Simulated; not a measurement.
**CH₂N (doublet): inputs that go wrong**

4 inputs are run for CH₂N (doublet) as typed; the log has to tell whether the result can be used and what must change.

Method: the settings change from run to run; program: unnamed code, Gaussian basis.

15 further runs of the same task are left out: 6 that didn't finish, 9 set aside as unsound or not needed.

**1. The geometry**

The geometry is a PBE0/def2-TZVP stationary point (not a proven minimum) of the parent state, kept for this charge and spin.

4 atoms, charge 0, spin multiplicity 2.

Atoms are counted from 1 here; the program's logs count them from 0.

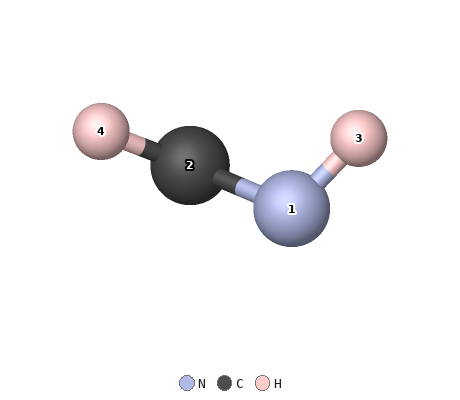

The geometry (nitrogen light blue, carbon dark grey, hydrogen pink); atoms are numbered from 1 in the order of the file.

**2. Attempt 1**

Input file in.yaml:

```yaml
crystal:
  periodic: [false, false, false]
  atoms:
    - {symbol: N, position_ang: [0.116167, 0.402607, -0.745850]}
    - {symbol: C, position_ang: [0.116167, 0.102607, -0.745850]}
    - {symbol: H, position_ang: [-0.282647, 0.742725, 1.141042]}
    - {symbol: H, position_ang: [-0.683794, -0.148384, -1.442336]}
basis:
  gaussian: {orbitals: STO-3G}
magnetization: {spin_polarized: true, initial_magnetization: 1}
correlation: {method: ccsdt_q, electrons: valence}
accuracy: high
```

Command:

```sh
dft run in.yaml --threads 1 --pin off --events-out ev --progress --plain --max-ram 2393MiB
```

Log, shortened:

```text
Functional definition: HF
  name "HF"
  cite "Fock, Z. Phys. 61, 126 (1930) doi:10.1007/BF01340294"
  parent pbe
[...]
189 factors; integrals over basis functions are off by at most 2.1e-8 eV
[...]
mean field -1934.37468956 eV, -71.0869586751 hartree, gradient 1.1e-8 eV, S^2 0.750002; 3 other end points of the search recorded, 0 dependent functions left out
determinant -1934.37468956 eV, -71.0869586751 hartree, with singles and doubles -1935.79450791 eV, -71.1391360370 hartree
determinant -1931.42692126 eV, -70.9786301882 hartree, with singles and doubles -1932.78582266 eV, -71.0285688935 hartree
2 core orbitals not correlated: weight in the atoms' cores, before any rotation towards them, 0.998 or more for the frozen orbitals, at most 0.002 for the correlated occupied ones
reference -1934.37468956 eV, -71.0869586751 hartree; 6, 5 occupied and 4, 5 virtual orbitals, 189 factors
second order -1.21610315 eV of doubles, -0.00000000 eV of singles
cycle   1  -1.37717332 eV  change   -1.6e-1 eV  update   2.1e-2
[...]
cycle  21  -1.42787027 eV  change   6.4e-11 eV  update  6.9e-10
perturbative correction -0.00039311 eV, -0.0000144465 hartree
Total energy: -1935.80295294 eV, -71.1394463860 hartree
```

Wall time 0.6 s (1 thread of Arm Neoverse V1, shared host).

What is wrong: The run converged, which proves nothing about the input. One atom lies on top of another. The shortest distance is 0.30 Å, against 1.03 Å in the geometry of step 1. Its energy belongs to another geometry. Cure: restore its position.

**3. Attempt 2**

Input file in.yaml:

```yaml
crystal:
  periodic: [false, false, false]
  atoms:
    - {symbol: N, position_ang: [-0.030066, -0.130755, 0.661245]}
    - {symbol: C, position_ang: [0.116167, 0.102607, -0.745850]}
    - {symbol: H, position_ang: [-0.282647, 0.742725, 1.141042]}
    - {symbol: H, position_ang: [-0.683794, -0.148384, -1.442336]}
basis:
  gaussian: {orbitals: cc-pVDZ}
magnetization: {spin_polarized: false, initial_magnetization: 2}
correlation: {method: ccsd_t, electrons: outside_noble_gas}
scf: {lower_state_search: off}
```

Launched as before.

Log:

```text
Error: a molecule whose nuclei and cores have a total charge of 15 cannot have a net charge of 0 together with 2 unpaired electrons
```

It took 0.03 s on 1 thread of Arm Neoverse V1, shared host.

**Diagnosis.** The run was refused. The number of unpaired electrons doesn't fit the electron count. Fix: make charge and initial_magnetization agree.

**4. Attempt 3**

Input file in.yaml:

```yaml
crystal:
  periodic: [false, false, false]
  atoms:
    - {symbol: N, position_ang: [-0.030066, -0.130755, 0.661245]}
    - {symbol: C, position_ang: [0.116167, 0.102607, -0.745850]}
    - {symbol: H, position_ang: [-0.282647, 0.742725, 1.141042]}
    - {symbol: H, position_ang: [-0.683794, -0.148384, -1.442336]}
basis:
  gaussian: {orbitals: cc-pVDZ}
magnetization: {spin_polarized: false, initial_magnetization: 1}
correlation: {method: sc_nevpt2, electrons: outside_noble_gas}
output: {forces: true}
```

Launched as before.

Log:

```text
Error: this correlation method needs an active space: name one as the reference
```

It took 0.03 s on 1 thread of Arm Neoverse V1, shared host.

What is wrong: The run was refused. This method needs an active space and has none. Cure: add an active_space block.

**5. Attempt 4**

Input file in.yaml:

```yaml
crystal:
  periodic: [false, false, false]
  atoms:
    - {symbol: N, position_ang: [-0.030066, -0.130755, 0.661245]}
    - {symbol: C, position_ang: [0.116167, 0.102607, -0.745850]}
    - {symbol: H, position_ang: [-0.282647, 0.742725, 1.141042]}
    - {symbol: H, position_ang: [-0.683794, -0.148384, -1.442336]}
basis:
  gaussian: {orbitals: STO-3G}
magnetization: {spin_polarized: false, initial_magnetization: 1}
correlation: {method: fic_mrcisd_q, electrons: outside_noble_gas, active_space: {window: {electrons: 2, orbitals: 1}}}
scf: {lower_state_search: full}
```

The command is unchanged.

Log:

```text
Functional definition: HF
  name "HF"
  cite "Fock, Z. Phys. 61, 126 (1930) doi:10.1007/BF01340294"
  parent pbe
  exchange = exact_x
  correlation = 0
158 factors; integrals over basis functions are off by at most 4.1e-5 eV
mean field evaluation 1: about -2503.9676 eV, gradient 2.2e1 eV
mean field evaluation 2: about -2504.0183 eV, gradient 2.2e1 eV
mean field evaluation 4: about -2506.1836 eV, gradient 2.9e0 eV
mean field evaluation 8: about -2506.5403 eV, gradient 1.6e-1 eV
mean field evaluation 16: about -2505.1217 eV, gradient 9.9e0 eV
mean field evaluation 32: about -2506.5404 eV, gradient 2.6e-1 eV
mean field evaluation 64: about -2457.3855 eV, gradient 5.4e1 eV
mean field evaluation 96: about -2505.6043 eV, gradient 1.4e-1 eV
mean field evaluation 128: about -2506.5385 eV, gradient 1.8e-1 eV
mean field -2506.53884779 eV, -92.1136036634 hartree, gradient 2.1e-6 eV, S^2 0.750000; 7 other end points of the search recorded, 0 dependent functions left out
reference -2506.53884779 eV, -92.1136036634 hartree; 8, 7 occupied and 4, 5 virtual orbitals, 158 factors
Error: 2 electrons in 1 orbitals form no window around the highest filled level of the reference
```

Wall time 0.12 s (1 thread of Arm Neoverse V1, shared host).

What is wrong: The run stopped with an error. The active window can't be built from these electrons and orbitals. Fix: choose counts that fit the spin, the electrons and the basis.

**6. How the runs ended**

| attempt | level | ended | cause | time |
| --- | --- | --- | --- | --- |
| 1 | CCSDT(Q) on UHF/STO-3G | converged | one atom lies on top of another | 0.6 s |
| 2 | CCSD(T) on ROHF/cc-pVDZ | refused | the number of unpaired electrons doesn't fit the electron count | 0.03 s |
| 3 | 'sc_nevpt2'/cc-pVDZ | refused | this method needs an active space and has none | 0.03 s |
| 4 | MRCISD+Q(2,1)/STO-3G | stopped by an error | the active window can't be built from these electrons and orbitals | 0.12 s |

1 converged, 2 refused, 1 stopped by an error. The input that converges on a wrong geometry or spin is the dangerous one: no error points at it, so geometry and ⟨S²⟩ have to be checked.
